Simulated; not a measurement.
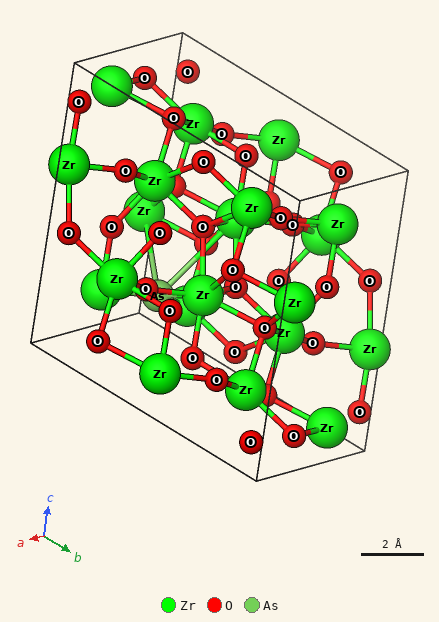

*The input geometry (ball-and-stick view of the cell of the calculation, seen slightly off an axis). An atom can appear more than once, as a periodic image.*

**Field-gradient calculation, with input and output: Zr16AsO31 (part 1 of 3)**

- system: Zr16AsO31 (defect cell, 48 atoms in the cell)
- method: DFT, PBE, plane waves, PAW, spin-polarised

The structure derives from an entry of the Crystallography Open Database.

**The program's output**
```
Zr: output.efg is read without spin–orbit coupling, which moves field gradients at and beside such atoms by some per cent and up to a factor of two; PAW files take it under magnetization.noncollinear and magnetization.spin_orbit
Engine: dft, aarch64-unknown-linux-gnu
Pseudopotentials: kind: paw
Pseudopotential: Zr, paw, valence charge 12, recommended cutoff 420 eV (normal), Zr.paw
Pseudopotential: O, paw, valence charge 6, recommended cutoff 420 eV (normal), O.paw
Pseudopotential: As, paw, valence charge 15, recommended cutoff 420 eV (normal), As.paw
Functional definition: PBE
  parameter kappa = 0.804
  parameter beta = 0.06672455060314922
  exchange = pbe_x(kappa = kappa, mu = beta*pi^2/3)
  correlation = pbe_c(beta = beta)
Crystal: 48 atoms, lattice volume = 563.039 Å³
Basis set: ecut = 420 eV, 11017 PW (Γ), exchange–correlation on 128×120×128 points (8 copies of the dense FFT grid, shifted against one another)
Bands: 245, of which v1, the nominal top of the filled ones, is band 197 counted from 1 (196 counted from 0)
Symmetry: 1 space group operations
Space group: P1 (ITA 1), of the structure as read, at distance tolerance 8.3e-5 Å
Magnetic group: BNS 1.1 (UNI 1), of the structure as read, at distance tolerance 8.3e-5 Å
k-points: 14 of 27 (time reversal used)
Non-local potential: Zr, projectors of the file, l = 0: 3, l = 1: 2, l = 2: 2, l = 3: 2
Non-local potential: O, projectors of the file, l = 0: 2, l = 1: 2, l = 2: 1
Non-local potential: As, projectors of the file, l = 0: 2, l = 1: 2, l = 2: 3, l = 3: 1
PAW form: soft (Blöchl's): semilocal exchange-correlation on the pseudo side does not see the compensation charge
PAW one-centre angular grid: Zr, 590 points (default); XC on 64 Gauss nodes
PAW one-centre angular grid: O, 110 points (default); XC on 64 Gauss nodes
PAW one-centre angular grid: As, 590 points (default); XC on 64 Gauss nodes
Initial density: superposition of atomic densities (chi_scale 0.1, normalization cell, long waves kept (reshape's long-wave potential 0.31 eV rms))
Starting moments: Σ|m| = 1 μB on 1 of 48 sites
Initial wavefunctions: pseudopotential atomic-orbital guess
Functional: x = pbe(κ = 0.804, μ = 0.2195149727645171), c = pbe(β = 0.06672455060314922)
iter 1 solved again at ethr=8.73e-3 eV; its pass at ethr=1.00e-1 eV (dr2=3.43e1 eV) is discarded
SCF iter   1: F=—  HF=-89458.624957 eV  |F-HF|=—  |Δ(HF+E_count)|=         —  Δρ=3.00e-2 (↑2.93e-2 ↓3.00e-2)  dr2=3.45e1  dr2_m=4.66e-2  M=0.925 μB ∫|m|=0.934 μB  β_m=1.00  ethr=8.73e-3  ⟨swp⟩=3.0  Hψ=33482  notcnv=0
Mixer restart at iter 1: flushing history
preconditioner: auto → Kerker (q_TF=auto, 2.570 Å⁻¹)  [metal: Δε(μ)=0.007 eV  Ē_g=16.479 eV  σ=0.010 eV  W_gap=0.16  n_scr=162 (ndim 8)  ℏωp=29.2 eV  f_vac=0.000  D(μ)=15.64/eV (n_scr^D=110)]
spin=Collinear: Kerker preconditioning applied to the charge; magnetization (m = ρ↑ − ρ↓) channel mixes plain (no charge-response kernel on spin).
SCF iter   2: F=—  HF=-89460.416109 eV  |F-HF|=—  |Δ(HF+E_count)|=    1.79e0  Δρ=2.00e-2 (↑1.88e-2 ↓2.00e-2)  dr2=1.99e1  dr2_m=8.06e-3  M=0.635 μB ∫|m|=0.670 μB  β_m=0.72  ethr=8.73e-3  ⟨swp⟩=3.7  Hψ=13801  notcnv=0  defer=12  κ⁻¹=1.0e0(r=1)
SCF iter   3: F=—  HF=-89459.982949 eV  |F-HF|=—  |Δ(HF+E_count)|=   4.33e-1  Δρ=8.09e-3 (↑8.09e-3 ↓7.18e-3)  dr2=4.89e0  dr2_m=8.46e-3  M=0.617 μB ∫|m|=0.714 μB  β_m=0.50  ethr=5.06e-3  ⟨swp⟩=8.3  Hψ=16291  notcnv=0  defer=80  κ⁻¹=2.1e-2(r=2)
SCF iter   4: F=—  HF=-89458.443738 eV  |F-HF|=—  |Δ(HF+E_count)|=    1.54e0  Δρ=5.91e-3 (↑5.63e-3 ↓5.91e-3)  dr2=1.04e0  dr2_m=3.10e-2  M=0.952 μB ∫|m|=1.013 μB  β_m=0.50  ethr=1.24e-3  ⟨swp⟩=7.9  Hψ=16134  notcnv=0  defer=94  κ⁻¹=4.8e-3(r=3)
SCF iter   5: F=—  HF=-89459.168853 eV  |F-HF|=—  |Δ(HF+E_count)|=   7.25e-1  Δρ=4.23e-3 (↑2.74e-3 ↓4.23e-3)  dr2=3.31e-1  dr2_m=1.73e-2  M=1.000 μB ∫|m|=1.075 μB  β_m=1.00  ethr=2.65e-4  ⟨swp⟩=6.1  Hψ=15281  notcnv=0  defer=96  κ⁻¹=1.3e-3(r=4)
SCF iter   6: F=—  HF=-89459.479077 eV  |F-HF|=—  |Δ(HF+E_count)|=   3.10e-1  Δρ=1.74e-3 (↑1.40e-3 ↓1.74e-3)  dr2=1.26e-1  dr2_m=6.31e-4  M=1.000 μB ∫|m|=1.079 μB  β_m=1.00  ethr=8.42e-5  ⟨swp⟩=6.7  Hψ=15957  notcnv=0  defer=94  κ⁻¹=2.4e-4(r=5)
preconditioner: auto → Resta (q_TF=auto, 2.570 Å⁻¹)  ε∞=4.1  [insulator: Δε(μ)=0.146 eV  Ē_g=16.613 eV  σ=0.010 eV  W_gap=1.00  n_scr=162 (ndim 8)  ℏωp=29.3 eV  f_vac=0.015  D(μ)=0.03/eV (n_scr^D=0)  ε∞_Penn≈4.1]
spin=Collinear: Resta preconditioning applied to the charge; magnetization (m = ρ↑ − ρ↓) channel mixes plain (no charge-response kernel on spin).
SCF iter   7: F=—  HF=-89459.453982 eV  |F-HF|=—  |Δ(HF+E_count)|=         —  Δρ=8.54e-4 (↑7.65e-4 ↓8.54e-4)  dr2=1.73e-2  dr2_m=5.16e-4  M=1.000 μB ∫|m|=1.073 μB  β_m=1.00  ethr=3.21e-5  ⟨swp⟩=7.8  Hψ=18335  notcnv=0  defer=42
Mixer restart at iter 7: flushing history
SCF iter   8: F=—  HF=-89459.460482 eV  |F-HF|=—  |Δ(HF+E_count)|=   6.50e-3  Δρ=4.20e-4 (↑3.84e-4 ↓4.20e-4)  dr2=6.77e-3  dr2_m=6.66e-5  M=1.000 μB ∫|m|=1.070 μB  β_m=1.00  ethr=4.41e-6  ⟨swp⟩=5.2  Hψ=14672  notcnv=0  defer=39  κ⁻¹=1.0e0(r=1)
SCF iter   9: F=—  HF=-89459.465267 eV  |F-HF|=—  |Δ(HF+E_count)|=   4.79e-3  Δρ=2.32e-4 (↑1.97e-4 ↓2.32e-4)  dr2=1.75e-3  dr2_m=1.20e-5  M=1.000 μB ∫|m|=1.069 μB  β_m=1.00  ethr=1.72e-6  ⟨swp⟩=7.4  Hψ=15970  notcnv=0  defer=46  κ⁻¹=5.1e-2(r=2)
SCF iter  10: F=—  HF=-89459.466565 eV  |F-HF|=—  |Δ(HF+E_count)|=   1.30e-3  Δρ=1.52e-4 (↑9.84e-5 ↓1.52e-4)  dr2=3.98e-4  dr2_m=1.09e-5  M=1.000 μB ∫|m|=1.069 μB  β_m=1.00  ethr=4.46e-7  ⟨swp⟩=4.1  Hψ=15542  notcnv=0  defer=32  κ⁻¹=4.0e-3(r=3)
SCF iter  11: F=—  HF=-89459.466654 eV  |F-HF|=—  |Δ(HF+E_count)|=   8.91e-5  Δρ=4.99e-5 (↑4.99e-5 ↓4.69e-5)  dr2=4.79e-5  dr2_m=2.46e-7  M=1.000 μB ∫|m|=1.069 μB  β_m=1.00  ethr=1.01e-7  ⟨swp⟩=4.8  Hψ=14860  notcnv=0  defer=19  κ⁻¹=1.1e-3(r=4)
SCF iter  12: F=—  HF=-89459.466680 eV  |F-HF|=—  |Δ(HF+E_count)|=   2.61e-5  Δρ=2.19e-5 (↑2.19e-5 ↓2.16e-5)  dr2=1.06e-5  dr2_m=4.26e-7  M=1.000 μB ∫|m|=1.069 μB  β_m=1.00  ethr=1.22e-8  ⟨swp⟩=3.7  Hψ=14375  notcnv=0  defer=6  κ⁻¹=3.9e-4(r=5)
SCF iter  13: F=—  HF=-89459.466697 eV  |F-HF|=—  |Δ(HF+E_count)|=   1.73e-5  Δρ=1.70e-5 (↑9.34e-6 ↓1.70e-5)  dr2=3.57e-6  dr2_m=2.51e-7  M=1.000 μB ∫|m|=1.069 μB  β_m=1.00  ethr=2.71e-9  ⟨swp⟩=4.0  Hψ=12907  notcnv=0  κ⁻¹=5.0e-5(r=6)
SCF iter  14: F=—  HF=-89459.466702 eV  |F-HF|=—  |Δ(HF+E_count)|=   4.88e-6  Δρ=8.12e-6 (↑5.06e-6 ↓8.12e-6)  dr2=8.22e-7  dr2_m=2.46e-8  M=1.000 μB ∫|m|=1.069 μB  β_m=1.00  ethr=9.09e-10  ⟨swp⟩=4.0  Hψ=15246  notcnv=0  κ⁻¹=6.3e-6(r=7)
SCF iter  15: F=—  HF=-89459.466703 eV  |F-HF|=—  |Δ(HF+E_count)|=   7.90e-7  Δρ=2.96e-6 (↑2.24e-6 ↓2.96e-6)  dr2=1.32e-7  dr2_m=2.03e-9  M=1.000 μB ∫|m|=1.069 μB  β_m=1.00  ethr=2.09e-10  ⟨swp⟩=3.5  Hψ=14544  notcnv=0  κ⁻¹=7.5e-6(r=7)
SCF iter  16: F=—  HF=-89459.466703 eV  |F-HF|=—  |Δ(HF+E_count)|=   2.37e-7  Δρ=1.35e-6 (↑8.33e-7 ↓1.35e-6)  dr2=2.00e-8  dr2_m=1.50e-9  M=1.000 μB ∫|m|=1.069 μB  β_m=1.00  ethr=3.35e-11  ⟨swp⟩=4.0  Hψ=15802  notcnv=0  κ⁻¹=5.9e-6(r=7)
iter 17 did not close the SCF: its close was put off for a magnetic moment that had not settled (scf_convergence_deferred on its scf_iter line)
SCF iter  17: F=-89459.466703 eV  HF=-89459.466703 eV  |F-HF|=3.78e-10  |Δ(HF+E_count)|=   1.87e-8  Δρ=9.22e-7 (↑4.32e-7 ↓9.22e-7)  dr2=7.80e-9  dr2_m=7.35e-10  M=1.000 μB ∫|m|=1.069 μB  β_m=1.00  ethr=5.09e-12  ⟨swp⟩=4.0  Hψ=13775  notcnv=0  κ⁻¹=5.4e-6(r=7)
SCF iter  18: F=-89459.466703 eV  HF=-89459.466703 eV  |F-HF|=5.82e-11  |Δ(HF+E_count)|=   1.95e-9  Δρ=2.48e-7 (↑1.90e-7 ↓2.48e-7)  dr2=8.09e-10  dr2_m=3.45e-11  M=1.000 μB ∫|m|=1.069 μB  ethr=3.86e-12 (applied; sched 1.98e-12)  ⟨swp⟩=3.5  Hψ=12800  notcnv=0
SCF 1 converged in 18 iterations: F = -89459.466703 eV  dr2 = 8.09e-10
  Residual-converged pass: ⟨swp⟩=2.0  Hψ=7351  notcnv=0  max |occ|·‖R‖ = 6.6e-6 eV (tolerance 6.7e-6 eV)  dr2=8.18e-10  dr2_m=3.39e-11  dr2_onsite=8.57e-11  max |Δocc| = 8.2e-12
  greatest PAW one-centre occupation: 1.000 electrons in one spin orbital (limit 2), on the As atom at site 32 (counted from 0), in its partial waves of l = 2
```

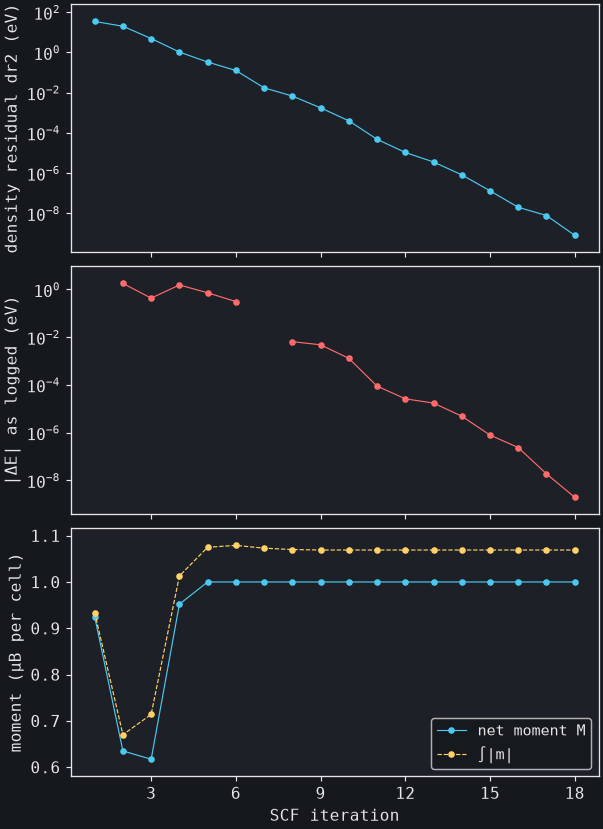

*Convergence of the self-consistent field: density residual dr2, size of the energy change and magnetic moment against the SCF iteration.*

The residual falls at every step. The net moment goes from 0.9 to 1.0 μB per cell.

```
this state was not tested for a lower state beside it, because the mixer in use, unlike msr1, does not test its closes by its own steps (another_mixer; see scf.mixing.algorithm and scf.lower_state_search)
SCF converged after 18 iterations
Magnetization: 1.0000 μB (197.0000 up, 196.0000 down)
Absolute magnetization: 1.0695 μB (∫|ρ↑−ρ↓|, with the PAW one-centre terms)
Spin contamination: 0.0019 ħ² per cell (⟨S²⟩ above its minimum at these occupations)
Per-site moments (μB) at R_I (Å): [(0.02340514419229613, 0.8473980441923472), (0.0003626257034561938, 0.847398044192347), (0.00029789644306504876, 0.847398044192347), (0.00020630716742321969, 0.8473980441923473), (-5.499082471744807e-5, 0.8473980441923468), (-3.7755844777855322e-6, 0.8473980441923472), (8.438226222871219e-6, 0.8473980441923468), (0.0770874772499145, 0.847398044192347), (-5.749108141477071e-5, 0.8473980441923473), (0.00028018613618493196, 0.8473980441923472), (0.002652791590679882, 0.847398044192347), (0.00010685773711426906, 0.8473980441923472), (0.017438513290901885, 0.847398044192347), (9.645385118122775e-5, 0.847398044192347), (9.07307114626648e-5, 0.8473980441923468), (0.0006154453323110144, 0.8473980441923468), (0.005147482700273756, 0.8878306602232844), (0.000725919444063136, 0.887830660223284), (0.00146460272818782, 0.8878306602232843), (0.04851575546625417, 0.8878306602232837), (0.0020440210477527566, 0.8878306602232843), (0.0023427624555864652, 0.8878306602232844), (0.0016664497112593825, 0.8878306602232844), (0.01089921056452768, 0.8878306602232844), (0.1112562443379306, 0.887830660223284), (0.001724819548811801, 0.8878306602232844), (0.0006780948559691386, 0.8878306602232835), (0.005371133548615172, 0.887830660223284), (0.01987604272403208, 0.8878306602232843), (0.0003068527097356322, 0.8878306602232844), (0.01729300928938643, 0.8878306602232843), (0.02124397264912058, 0.8878306602232843), (0.1829309995065843, 0.8473980441923472), (0.002493877318692323, 0.847398044192347), (0.0016452134777937568, 0.847398044192347), (0.004423818016468638, 0.8473980441923473), (0.00042616127574842587, 0.8473980441923468), (0.014885361396329084, 0.8473980441923472), (0.0004500625827532444, 0.8473980441923468), (0.006200037599690937, 0.847398044192347), (0.002574188944287354, 0.8473980441923473), (0.0005401542453379466, 0.8473980441923472), (0.0007188365078755899, 0.847398044192347), (0.028090965545367226, 0.8473980441923472), (0.005157609619879454, 0.847398044192347), (0.01779621790318113, 0.847398044192347), (0.0014814095404997623, 0.8473980441923468), (0.0035410621293731634, 0.8473980441923468)]
Free energy (F): -89459.466703 eV
Harris-Foulkes:  -89459.466703 eV  (|F-HF|=5.82e-11)
Internal energy: -89459.466671 eV  (E = F + TS)
E sigma→0 (E₀):  -89459.466687 eV
Entropy (-TS):   -0.000032 eV (-0.001 meV/atom)
Fermi energy:    11.802114 eV
--- Per-component energies (eV) ---
  E_band       = -1524.959097
  E_kinetic    = 10972.365280
  E_local      = -21791.381376  (includes V_loc(G=0)·N_el)
  E_nonlocal   = 2028.453960
  E_hartree    = 7759.000590
  E_xc         = -5006.878238
  E_vxc        = -6123.095891  (∫ρ·V_xc dr)
  E_paw        = -53979.342600  (= ΣΔE_a)
  E_vpaw       = -2129.379230  (= ΣTr[D̂ρ^β])
  E_aug_tail   = 0.077260  (compensation charges beyond the density's cutoff)
  E_ewald      = -29441.761547
  E_smearing   = -0.000032  (= −TS)
  E_closure    = -0.000000  (closes the sum)
  Σ components = -89459.466703   (vs F -89459.466703, Δ=0.00e0)
--- Forces (eV/Å), atoms counted from 1 ---
  atom   1  Zr     8.00541338    -9.96393348    -4.75932381
  atom   2  Zr     0.07926305     0.15576227     0.07933872
  atom   3  Zr     0.04838755     0.26866867     0.08440576
  atom   4  Zr    -0.00882201     0.03402059     0.01781153
  atom   5  Zr     0.12180127     0.24445713    -0.37111452
  atom   6  Zr    -0.02929171     0.09341927    -0.12890533
  atom   7  Zr    -0.11706777     0.20624049    -0.10735764
  atom   8  Zr   -10.18552116     6.72131538    -1.19367063
  atom   9  Zr    -0.02801137    -0.11619376    -0.11084830
  atom  10  Zr    -0.08811253    -0.21998959    -0.00611552
  atom  11  Zr    -0.01723679    -0.43130117     0.14394621
  atom  12  Zr    -0.13638448    -0.04175821     0.01915804
  atom  13  Zr     2.78717064     3.06014511     8.82312971
  atom  14  Zr     0.03260369    -0.18205705     0.12814156
  atom  15  Zr     0.04982899    -0.02111825     0.04606187
  atom  16  Zr     0.06643943    -0.00953319     0.18136306
  atom  17  O      0.07413137     0.25632551    -0.04062018
  atom  18  O     -0.03682606     0.13355370    -0.01174550
  atom  19  O      0.07044003    -0.00080897     0.25731924
  atom  20  O     -0.20469973     0.22886131     0.13132781
  atom  21  O      0.28523480     0.20512018    -0.07504165
  atom  22  O      0.15668014    -0.04040281     0.06416796
  atom  23  O      0.02686470     0.07246221     0.01072546
  atom  24  O     -0.03898426    -0.05006679    -0.09572384
  atom  25  O      0.12184203     0.00359810     0.00218327
  atom  26  O      0.03318223    -0.11610654     0.01017712
  atom  27  O      0.02555102    -0.14678276     0.02709244
  atom  28  O     -0.05802996    -0.18134142     0.09806770
  atom  29  O      0.06827084     0.22971777     0.14526698
  atom  30  O     -0.04511275    -0.05149667    -0.00864249
  atom  31  O     -0.09075013     0.00364661    -0.24130855
  atom  32  O      0.22588714    -0.55593442    -0.47971340
  atom  33  As    -0.32195300     0.09097525    -2.68790605
  atom  34  O     -0.04161515    -0.02596442    -0.06709499
  atom  35  O     -0.04277204    -0.03141333    -0.08248472
  atom  36  O     -0.12126614    -0.00159478    -0.06195563
  atom  37  O      0.01044672    -0.04228710     0.07617444
  atom  38  O     -0.20923802    -0.29076430    -0.06363761
  atom  39  O      0.08715967    -0.00070411     0.08701349
  atom  40  O      0.14967130     0.30299820    -0.11004420
  atom  41  O      0.02265251    -0.04007606     0.03955491
  atom  42  O      0.02870793     0.04138243     0.08752105
  atom  43  O      0.06439052     0.04318600     0.12331980
  atom  44  O     -0.35406438     0.48590765     0.56746077
  atom  45  O     -0.19653296    -0.13886636     0.29059450
  atom  46  O     -0.11689118    -0.18634162    -0.65416378
  atom  47  O     -0.03737098     0.00578878    -0.06974600
  atom  48  O     -0.11546906    -0.00070264    -0.11417409
  max |Σ_I F_I| component: 1.50e-5 eV/Å
--- Stress (GPa, compression-positive) ---
       14.210572      -6.244112       0.162697
       -6.244112      14.280076       3.739252
        0.162697       3.739252      12.446340
  P = ⅓ Tr σ = 13.6457 GPa (136.457 kbar)
```

The run behind this (48 atoms in its input) took 9.3 min on 4 threads of Arm Neoverse V2, with a peak memory of 4.2 GiB. The command was `dft run input.yaml --threads 4 --pin off --max-ram 10240MiB --backend cpu --events-out ev --progress --plain --runs-dir out`. The host was shared with other jobs. The program was a development build.
